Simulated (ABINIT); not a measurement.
# Quasiparticle gap of Li2O (Fm-3m) in ABINIT

Aim: the G0W0 gap of Li2O (Fm-3m) on LDA, step by step.

Program: ABINIT 10.8.3. Level of theory: LDA and many-body steps on it, plane waves. Results are calculated unless marked as measured.

## (1) Starting point

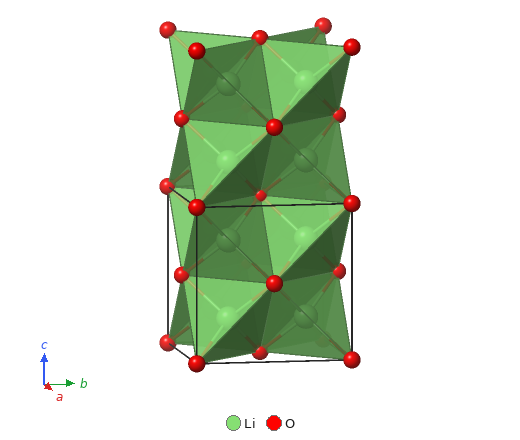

Start, viewed slightly off an axis; lithium green, oxygen red. 1×1×2 cells are drawn. This picture shows the conventional cell, with its axes. Some periodic images of atoms are drawn too.

The cell and positions come from the Crystallography Open Database and are kept as given unless a step says otherwise.

## (2) Ground state

This step: ABINIT 10.8.3; DFT, LDA, plane waves, norm-conserving pseudopotentials.

The ground-state density comes first.

run.abi

```
acell 3*1.0 Angstrom
rprim 
  -0.000000000000 2.305000000000 2.305000000000
  2.305000000000 0.000000000000 2.305000000000
  2.305000000000 2.305000000000 -0.000000000000
ntypat 2
znucl 3 8
natom 3
typat 1 1 2
xred 
  0.250000000000 0.250000000000 0.250000000000
  0.750000000000 0.750000000000 0.750000000000
  0.000000000000 0.000000000000 0.000000000000
pp_dirpath "pseudos"
pseudos "Li.upf, O.upf"
ecut 36
ngkpt 8 8 8
nshiftk 1
shiftk 0 0 0
kptopt 1
chksymbreak 0
nband 11
occopt 1
tolvrs 1e-10
nstep 60
prtwf 0
optforces 0
optstress 0
indata_prefix "in"
outdata_prefix "out"
tmpdata_prefix "tmp"
```

Run with:

```
$ OMP_NUM_THREADS=1 mpirun -n 4 abinit run.abi > log
```

Numbers of over 12 decimals in the logs are rounded to 6 here.

Output:

```text
.Version 10.8.3 of ABINIT. v10.8.2 released Aug 2026.

 Symmetries : space group Fm -3 m (#225); Bravais cF (face-center cubic)
================================================================================
 Values of the parameters that define the memory need of the present run
     intxc =       0    ionmov =       0      iscf =       7    lmnmax =       5
     lnmax =       5     mgfft =      36  mpssoang =       3    mqgrid =    3001
     natom =       3  nloc_mem =       1    nspden =       1   nspinor =       1
    nsppol =       1      nsym =      48    n1xccc =    2501    ntypat =       2
    occopt =       1   xclevel =       1
-    mband =          11        mffmem =           1         mkmem =           8
       mpw =        1727          nfft =       46656          nkpt =          29
================================================================================
  Rough estimation (10% accuracy) of disk space for files :
================================================================================

--------------------------------------------------------------------------------
------------- Echo of variables that govern the present computation ------------
--------------------------------------------------------------------------------
 -outvars: echo values of preprocessed input variables --------
            acell      1.8897261259E+00  1.8897261259E+00  1.8897261259E+00 Bohr

      chksymbreak           0
             ecut      3.60000000E+01 Hartree
-          fftalg         312

              ixc       -1012
              kpt      0.00000000E+00  0.00000000E+00  0.00000000E+00
                       1.25000000E-01  0.00000000E+00  0.00000000E+00
                       2.50000000E-01  0.00000000E+00  0.00000000E+00
                       3.75000000E-01  0.00000000E+00  0.00000000E+00
                       5.00000000E-01  0.00000000E+00  0.00000000E+00
                       1.25000000E-01  1.25000000E-01  0.00000000E+00
                       2.50000000E-01  1.25000000E-01  0.00000000E+00
                       3.75000000E-01  1.25000000E-01  0.00000000E+00
                       5.00000000E-01  1.25000000E-01  0.00000000E+00
   [... 18 further rows ...]
                      -3.75000000E-01  5.00000000E-01  1.25000000E-01
                      -2.50000000E-01  5.00000000E-01  2.50000000E-01
         kptrlatt        8    0    0      0    8    0      0    0    8
          kptrlen      4.92804633E+01
P           mkmem           8
            natom           3
            nband          11
            ngfft          36      36      36
             nkpt          29
            nstep          60
             nsym          48
           ntypat           2
              occ      2.000000  2.000000  2.000000  2.000000  2.000000  2.000000
                       0.000000  0.000000  0.000000  0.000000  0.000000
        optforces           0
        optstress           0
            prtwf           0
            rprim     -0.0000000000E+00  2.3050000000E+00  2.3050000000E+00
[...]
spgroup         225

           tolvrs      1.00000000E-10

             xred      2.5000000000E-01  2.5000000000E-01  2.5000000000E-01
[...]
znucl        3.00000    8.00000

================================================================================

 chkinp: Checking input parameters for consistency.

================================================================================
== DATASET  1 ==================================================================
-   mpi_nproc: 4, omp_nthreads: 1 (-1 if OMP is not activated)

--- !DatasetInfo
iteration_state: {dtset: 1, }
dimensions: {natom: 3, nkpt: 29, mband: 11, nsppol: 1, nspinor: 1, nspden: 1, mpw: 1727, }
cutoff_energies: {ecut:  36.0, pawecutdg:  -1.0, }
electrons: {nelect:   1.20000000E+01, charge:   0.00000000E+00, occopt:   1.00000000E+00, tsmear:   1.00000000E-02, }

 Real(R)+Recip(G) space primitive vectors, cartesian coordinates (Bohr,Bohr^-1):
 R(1)=  0.0000000  4.3558187  4.3558187  G(1)= -0.1147890  0.1147890  0.1147890
 R(2)=  4.3558187  0.0000000  4.3558187  G(2)=  0.1147890 -0.1147890  0.1147890
 R(3)=  4.3558187  4.3558187  0.0000000  G(3)=  0.1147890  0.1147890 -0.1147890
 Unit cell volume ucvol=  1.6528726E+02 bohr^3
 Angles (23,13,12)=  6.00000000E+01  6.00000000E+01  6.00000000E+01 degrees

 getcut: wavevector=  0.0000  0.0000  0.0000  ngfft=  36  36  36
         ecut(hartree)=     36.000   => boxcut(ratio)=   2.16372

--- Pseudopotential description ------------------------------------------------
- Li Generated using ONCVPSP code by D. R. Hamann
-  3.00000   3.00000  180309                  znucl, zion, pspdat
12 -1012 1 -1 1944                            pspcod,pspxc,lmax,lloc,mmax
     nproj     2     2     0
  pspatm : epsatm=    2.61415252
         --- l  ekb(1:nproj) -->
[...]
pspatm: atomic psp has been read  and splines computed

- O Generated using ONCVPSP code by D. R. Hamann
-  8.00000   6.00000  201201                  znucl, zion, pspdat
12 -1012 2 -1 926                             pspcod,pspxc,lmax,lloc,mmax
     nproj     2     2     1
  pspatm : epsatm=    6.27558587
         --- l  ekb(1:nproj) -->
[...]
2   -1.033686
 pspatm: atomic psp has been read  and splines computed

   1.38046691E+02                                ecore*ucvol(ha*bohr**3)
--------------------------------------------------------------------------------

_setup2: Arith. and geom. avg. npw (full set) are    1705.467    1705.452

================================================================================

--- !BeginCycle
iteration_state: {dtset: 1, }
solver: {iscf: 7, nstep: 60, nline: 4, wfoptalg: 0, }
tolerances: {tolvrs: 1.00E-10, }

     iter   Etot(hartree)      deltaE(h)  residm     vres2
 ETOT  1  -30.744148941522    -3.074E+01 7.403E-02 5.212E+02
 ETOT  2  -30.672661218370     7.149E-02 1.105E-03 7.470E+02
 ETOT  3  -30.872519827774    -1.999E-01 5.577E-03 1.154E+01
 ETOT  4  -30.875203280460    -2.683E-03 2.803E-04 7.793E-02
 ETOT  5  -30.875220786895    -1.751E-05 7.702E-06 7.058E-03
 ETOT  6  -30.875222593706    -1.807E-06 1.104E-05 2.499E-05
 ETOT  7  -30.875222598582    -4.876E-09 2.516E-07 2.886E-06
 ETOT  8  -30.875222598908    -3.264E-10 4.313E-07 3.584E-08
 ETOT  9  -30.875222598922    -1.377E-11 9.662E-09 3.254E-10
 ETOT 10  -30.875222598923    -1.062E-12 1.786E-08 1.368E-12

 At SCF step   10       vres2   =  1.37E-12 < tolvrs=  1.00E-10 =>converged.

--- !ResultsGS
iteration_state: {dtset: 1, }
comment   : Summary of ground state results
lattice_vectors:
- [ -0.0000000,   4.3558187,   4.3558187, ]
- [  4.3558187,   0.0000000,   4.3558187, ]
- [  4.3558187,   4.3558187,  -0.0000000, ]
lattice_lengths: [   6.16006,    6.16006,    6.16006, ]
lattice_angles: [ 60.000,  60.000,  60.000, ] # degrees, (23, 13, 12)
lattice_volume:   1.6528726E+02
convergence: {deltae: -1.062E-12, res2:  1.368E-12, residm:  1.786E-08, diffor:  0.000E+00, }
etotal    :  -3.08752226E+01
entropy   :   0.00000000E+00
fermie    :   2.11466889E-02
cartesian_stress_tensor: null
pressure_GPa: null
xred      :
- [  2.5000E-01,   2.5000E-01,   2.5000E-01, Li]
- [  7.5000E-01,   7.5000E-01,   7.5000E-01, Li]
- [  0.0000E+00,   0.0000E+00,   0.0000E+00,  O]
cartesian_forces: null
force_length_stats: {min: null, max: null, mean: null, }

 Integrated electronic density in atomic spheres:
 ------------------------------------------------
 Atom  Sphere_radius  Integrated_density
[...]
3        2.00000          6.17558120
================================================================================

 ----iterations are completed or convergence reached----

 Mean square residual over all n,k,spin=   78.801E-12; max=  17.861E-09
 reduced coordinates (array xred) for    3 atoms
       0.250000000000      0.250000000000      0.250000000000
       0.750000000000      0.750000000000      0.750000000000
       0.000000000000      0.000000000000      0.000000000000
 rms dE/dt=  0.0000E+00; max dE/dt=  0.0000E+00; dE/dt below (all hartree)
    1       0.000000000000      0.000000000000      0.000000000000
    2       0.000000000000      0.000000000000      0.000000000000
    3       0.000000000000      0.000000000000      0.000000000000

 cartesian coordinates (angstrom) at end:
    1      1.152500     1.152500     1.152500
    2      3.457500     3.457500     3.457500
    3      0.000000     0.000000     0.000000
 length scales=  1.889726125908  1.889726125908  1.889726125908 bohr
              =  1.000000000000  1.000000000000  1.000000000000 angstroms
 prteigrs : about to open file out_EIG
 Fermi (or HOMO) energy (hartree) =   0.02115   Average Vxc (hartree)=  -0.37565
 Eigenvalues (hartree) for nkpt=  29  k points:
 kpt#   1, nband= 11, wtk=  0.00195, kpt=  0.0000  0.0000  0.0000 (reduced coord)
  -1.51679   -1.50300   -0.53255    0.02115    0.02115    0.02115    0.21616    0.44960
   0.44960    0.44960    0.71287
 prteigrs : prtvol=0 or 1, do not print more k-points.

--- !EnergyTerms
iteration_state     : {dtset: 1, }
comment             : Components of total free energy in Hartree
kinetic             :  2.14992211772524E+01
hartree             :  7.38413582422010E+00
xc                  : -7.41466230738813E+00
Ewald energy        : -1.86496015240044E+01
psp_core            :  8.35192554418203E-01
local_psp           : -2.28441399783778E+01
non_local_psp       : -1.16853683450434E+01
total_energy        : -3.08752225989230E+01
total_energy_eV     : -8.40157607569936E+02
band_energy         : -7.23516928893248E+00

== END DATASET(S) ==============================================================
================================================================================

 -outvars: echo values of variables after computation  --------
           etotal     -3.0875222599E+01
            nband          11
             nkpt          29
          spgroup         225
 [... the other variables as echoed above ...]

 Calculation completed.
```

It took 6.6 s on 4 MPI ranks of Arm Neoverse V1, shared host; peak memory 0.33 GiB.

Numbers from this step:

```yaml
total_energy: -840.1576 eV
gap: 4.840 eV
k_of_the_valence_top: 0, 0, 0
k_of_the_conduction_bottom: 0.5, 0.5, 0
least_direct_gap: 5.306 eV
```

The gap is indirect, with the least direct gap 0.47 eV higher.

## (3) Bands along the symmetry lines

The cheap functional maps the bands first; the places of the edges decide which points the dearer methods must see.

run.abi

```
acell 3*1.0 Angstrom
rprim 
  -0.000000000000 2.305000000000 2.305000000000
  2.305000000000 0.000000000000 2.305000000000
  2.305000000000 2.305000000000 -0.000000000000
ntypat 2
znucl 3 8
natom 3
typat 1 1 2
xred 
  0.250000000000 0.250000000000 0.250000000000
  0.750000000000 0.750000000000 0.750000000000
  0.000000000000 0.000000000000 0.000000000000
pp_dirpath "pseudos"
pseudos "Li.upf, O.upf"
ecut 36
iscf -2
irdden 1
kptopt 0
nkpt 50
kpt 
  0.00000000 0.00000000 0.00000000
  0.06250000 0.00000000 0.06250000
  0.12500000 0.00000000 0.12500000
  0.18750000 0.00000000 0.18750000
  0.25000000 0.00000000 0.25000000
  0.31250000 0.00000000 0.31250000
  0.37500000 0.00000000 0.37500000
  0.43750000 0.00000000 0.43750000
  0.50000000 0.00000000 0.50000000
  0.51562500 0.03125000 0.51562500
  0.53125000 0.06250000 0.53125000
  0.54687500 0.09375000 0.54687500
  0.56250000 0.12500000 0.56250000
  0.57812500 0.15625000 0.57812500
  0.59375000 0.18750000 0.59375000
  0.60937500 0.21875000 0.60937500
  0.62500000 0.25000000 0.62500000
  0.37500000 0.37500000 0.75000000
  0.32812500 0.32812500 0.65625000
  0.28125000 0.28125000 0.56250000
  0.23437500 0.23437500 0.46875000
  0.18750000 0.18750000 0.37500000
  0.14062500 0.14062500 0.28125000
  0.09375000 0.09375000 0.18750000
  0.04687500 0.04687500 0.09375000
  0.00000000 0.00000000 0.00000000
  0.06250000 0.06250000 0.06250000
  0.12500000 0.12500000 0.12500000
  0.18750000 0.18750000 0.18750000
  0.25000000 0.25000000 0.25000000
  0.31250000 0.31250000 0.31250000
  0.37500000 0.37500000 0.37500000
  0.43750000 0.43750000 0.43750000
  0.50000000 0.50000000 0.50000000
  0.50000000 0.46875000 0.53125000
  0.50000000 0.43750000 0.56250000
  0.50000000 0.40625000 0.59375000
  0.50000000 0.37500000 0.62500000
  0.50000000 0.34375000 0.65625000
  0.50000000 0.31250000 0.68750000
  0.50000000 0.28125000 0.71875000
  0.50000000 0.25000000 0.75000000
  0.50000000 0.21875000 0.71875000
  0.50000000 0.18750000 0.68750000
  0.50000000 0.15625000 0.65625000
  0.50000000 0.12500000 0.62500000
  0.50000000 0.09375000 0.59375000
  0.50000000 0.06250000 0.56250000
  0.50000000 0.03125000 0.53125000
  0.50000000 0.00000000 0.50000000
istwfk *1
nband 13
nbdbuf 2
tolwfr 1e-08
nstep 40
prtwf 0
prtvol 0
indata_prefix "in"
outdata_prefix "out"
tmpdata_prefix "tmp"
```

Output:

```text
.Version 10.8.3 of ABINIT. v10.8.2 released Aug 2026.

 Symmetries : space group Fm -3 m (#225); Bravais cF (face-center cubic)
[... echo of the input left out ...]
== DATASET  1 ==================================================================
-   mpi_nproc: 4, omp_nthreads: 1 (-1 if OMP is not activated)

--- !DatasetInfo
iteration_state: {dtset: 1, }
dimensions: {natom: 3, nkpt: 50, mband: 13, nsppol: 1, nspinor: 1, nspden: 1, mpw: 1727, }
cutoff_energies: {ecut:  36.0, pawecutdg:  -1.0, }
electrons: {nelect:   1.20000000E+01, charge:   0.00000000E+00, occopt:   1.00000000E+00, tsmear:   1.00000000E-02, }

 Real(R)+Recip(G) space primitive vectors, cartesian coordinates (Bohr,Bohr^-1):
 R(1)=  0.0000000  4.3558187  4.3558187  G(1)= -0.1147890  0.1147890  0.1147890
 R(2)=  4.3558187  0.0000000  4.3558187  G(2)=  0.1147890 -0.1147890  0.1147890
 R(3)=  4.3558187  4.3558187  0.0000000  G(3)=  0.1147890  0.1147890 -0.1147890
 Unit cell volume ucvol=  1.6528726E+02 bohr^3
 Angles (23,13,12)=  6.00000000E+01  6.00000000E+01  6.00000000E+01 degrees

 getcut: wavevector=  0.0000  0.0000  0.0000  ngfft=  36  36  36
         ecut(hartree)=     36.000   => boxcut(ratio)=   2.16372

--- Pseudopotential description ------------------------------------------------
- Li Generated using ONCVPSP code by D. R. Hamann
-  3.00000   3.00000  180309                  znucl, zion, pspdat
12 -1012 1 -1 1944                            pspcod,pspxc,lmax,lloc,mmax
     nproj     2     2     0
  pspatm : epsatm=    2.61415252
         --- l  ekb(1:nproj) -->
             0   -4.854561   -1.448487
             1   -2.179236   -0.444438
 pspatm: atomic psp has been read  and splines computed

- O Generated using ONCVPSP code by D. R. Hamann
-  8.00000   6.00000  201201                  znucl, zion, pspdat
12 -1012 2 -1 926                             pspcod,pspxc,lmax,lloc,mmax
     nproj     2     2     1
  pspatm : epsatm=    6.27558587
         --- l  ekb(1:nproj) -->
             0    6.026028    0.816167
[...]
2   -1.033686
 pspatm: atomic psp has been read  and splines computed

--------------------------------------------------------------------------------

================================================================================
 prteigrs : about to open file out_EIG
 Non-SCF case, kpt    1 (  0.00000  0.00000  0.00000), residuals and eigenvalues=
  1.59E-09  6.11E-09  3.50E-09  1.27E-09  3.05E-09  6.98E-09  4.40E-09  5.55E-10
  1.19E-09  5.06E-09  2.50E-09  9.00E-09  2.28E-09
 -1.5168E+00 -1.5030E+00 -5.3255E-01  2.1147E-02  2.1147E-02  2.1147E-02
  2.1616E-01  4.4960E-01  4.4960E-01  4.4960E-01  7.1287E-01  7.1287E-01
  7.1287E-01
 Non-SCF case, kpt    2 (  0.06250  0.00000  0.06250), residuals and eigenvalues=
  1.40E-09  5.60E-09  3.92E-09  1.45E-09  1.50E-09  9.97E-09  4.67E-10  8.07E-10
  8.69E-09  2.63E-09  9.74E-09  3.84E-09  5.81E-08
[...]
5.71E-09  6.55E-10  1.86E-09  5.66E-09  5.36E-08
[...]
7.5010E-01
[...]
Non-SCF case, kpt   49 (  0.50000  0.03125  0.53125), residuals and eigenvalues=
[...]
8.6572E-01
 Non-SCF case, kpt   50 (  0.50000  0.00000  0.50000), residuals and eigenvalues=
[...]
-1.5114E+00 -1.5069E+00 -5.2318E-01 -3.7414E-02 -3.1476E-02 -3.1476E-02
  1.9903E-01  5.1050E-01  5.1050E-01  5.5866E-01  5.9773E-01  7.5309E-01
  8.7409E-01

--- !ResultsGS
iteration_state: {dtset: 1, }
comment   : Summary of ground state results
lattice_vectors:
- [ -0.0000000,   4.3558187,   4.3558187, ]
- [  4.3558187,   0.0000000,   4.3558187, ]
- [  4.3558187,   4.3558187,  -0.0000000, ]
lattice_lengths: [   6.16006,    6.16006,    6.16006, ]
lattice_angles: [ 60.000,  60.000,  60.000, ] # degrees, (23, 13, 12)
lattice_volume:   1.6528726E+02
convergence: {deltae:  0.000E+00, res2:  0.000E+00, residm:  9.969E-09, diffor:  0.000E+00, }
etotal    :  -3.08752226E+01
entropy   :   0.00000000E+00
fermie    :   2.11466889E-02
cartesian_stress_tensor: null
pressure_GPa: null
xred      :
- [  2.5000E-01,   2.5000E-01,   2.5000E-01, Li]
- [  7.5000E-01,   7.5000E-01,   7.5000E-01, Li]
- [  0.0000E+00,   0.0000E+00,   0.0000E+00,  O]
cartesian_forces: null
force_length_stats: {min: null, max: null, mean: null, }

 Integrated electronic density in atomic spheres:
 ------------------------------------------------
 Atom  Sphere_radius  Integrated_density
[...]
================================================================================

 ----iterations are completed or convergence reached----

 Mean square residual over all n,k,spin=   32.514E-10; max=  99.688E-10
 reduced coordinates (array xred) for    3 atoms
[...]
0.750000000000      0.750000000000      0.750000000000
       0.000000000000      0.000000000000      0.000000000000

 cartesian coordinates (angstrom) at end:
    1      1.152500     1.152500     1.152500
    2      3.457500     3.457500     3.457500
    3      0.000000     0.000000     0.000000
 length scales=  1.889726125908  1.889726125908  1.889726125908 bohr
              =  1.000000000000  1.000000000000  1.000000000000 angstroms
 prteigrs : about to open file out_EIG
 Eigenvalues (hartree) for nkpt=  50  k points:
 kpt#   1, nband= 13, wtk=  1.00000, kpt=  0.0000  0.0000  0.0000 (reduced coord)
[...]
kpt#   2, nband= 13, wtk=  1.00000, kpt=  0.0625  0.0000  0.0625 (reduced coord)
[...]
kpt#   3, nband= 13, wtk=  1.00000, kpt=  0.1250  0.0000  0.1250 (reduced coord)
[...]
kpt#  49, nband= 13, wtk=  1.00000, kpt=  0.5000  0.0313  0.5313 (reduced coord)
  -1.51131   -1.50691   -0.52316   -0.03734   -0.03220   -0.03152    0.20138    0.50651
   0.51098    0.55819    0.59903    0.75668    0.86572
 kpt#  50, nband= 13, wtk=  1.00000, kpt=  0.5000  0.0000  0.5000 (reduced coord)
  -1.51135   -1.50687   -0.52318   -0.03741   -0.03148   -0.03148    0.19903    0.51050
   0.51050    0.55866    0.59773    0.75309    0.87409

== END DATASET(S) ==============================================================
================================================================================

 -outvars: echo values of variables after computation  --------
            nband          13
             nkpt          50
          spgroup         225
 [... the other variables as echoed above ...]

 Calculation completed.
```

The job ended after 4.7 s (4 MPI ranks; peak memory 0.31 GiB).

Numbers from this step:

| Quantity | Value |
| --- | --- |
| gap | 4.840 eV |
| k of the valence top | 0, 0, 0 |
| k of the conduction bottom | 0.5, 0, 0.5 |
| least direct gap | 5.306 eV |

The gap is 4.840 eV, as in the run before at this level.

Electronic bands along the path, in eV, zero at the top of the highest filled band; v1 is the highest filled band, c1 the lowest empty one:

```csv
point,v4,v3,v2,v1,c1,c2,c3,c4
Γ,-15.07,0.00,0.00,0.00,5.31,11.66,11.66,11.66
X,-14.81,-1.59,-1.43,-1.43,4.84,13.32,13.32,14.63
U,-14.80,-2.07,-1.52,-1.13,6.43,11.46,13.09,14.21
jump to K,-14.80,-2.07,-1.52,-1.13,6.43,11.46,13.09,14.21
Γ,-15.07,0.00,0.00,0.00,5.31,11.66,11.66,11.66
L,-14.85,-2.81,-0.46,-0.46,9.12,9.76,11.84,11.84
W,-14.80,-1.89,-1.51,-1.51,7.07,10.25,13.97,13.97
X,-14.81,-1.59,-1.43,-1.43,4.84,13.32,13.32,14.63
```

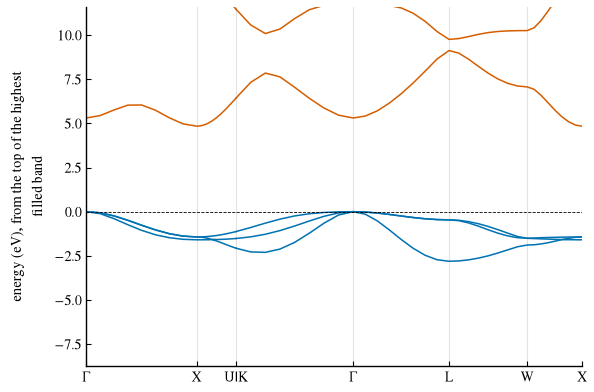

Electronic bands along the path; lines of filled and empty bands in two colours.

[end of part 1 of 2]

[Paths, hosts, dates, memory and timing lines, banners, echoed tables and standing remarks are left out of the program output.]

[Logs are printed without paths, hosts, clocks, repeated set-up lines and the standing remarks that a program may print on its own settings, such as how far it seeks lower states.]

[Runs of the session that timed out or met a known fault of the program may be left out.]

[Hosts, paths, dates, database ids (printed as entryN), source tags and the programs' standing remarks are cut or masked in the printed files.]

[G0W0 gaps are taken among the corrected bands and points alone; a level outside them can change the order at an edge.]

[Where the unnamed code stands beside ABINIT at settings called matched, ABINIT's density can come from a denser mesh and the files from another edition; pairs whose starting gaps differed by over 0.03 eV were left out, so agreement reads better than it is.]
